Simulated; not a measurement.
# Neighbours in BaFeO₃, shell by shell

BaFeO₃, cubic, space group Pm3̄m (No. 221), a = 4.002 Å. Cell and atoms were relaxed with RPBE.

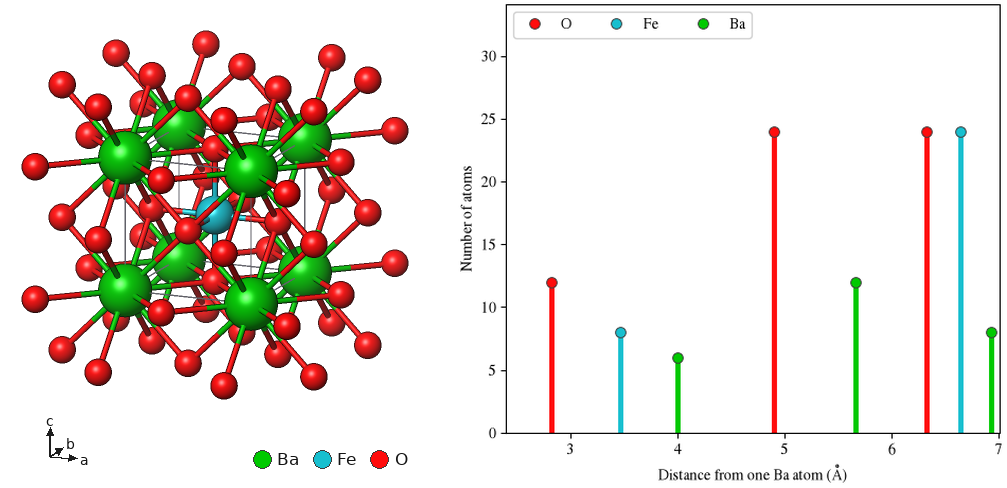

Counting outward from one Ba, the atoms come in shells: 12 O at 2.83 Å, 8 Fe at 3.47 Å, 6 Ba at 4.00 Å and 24 O at 4.90 Å. A pair distribution function has its peaks at these distances, each broadened by the atoms' motion. The nearest other Ba atoms lie 4.00 Å away, 1.41 times as far as the first shell.

```
distance (Å)  element  atoms
       2.830        O     12
       3.466       Fe      8
       4.002       Ba      6
       4.901        O     24
       5.660       Ba     12
       6.328        O     24
       6.636       Fe     24
       6.932       Ba      8
```

The run (cell relaxation, RPBE, spin-polarised, BaFeO3, 5 atoms, k-mesh 8×8×8, cutoff 420 eV) took 8.9 s on 8 threads of Arm Neoverse V2, shared host.
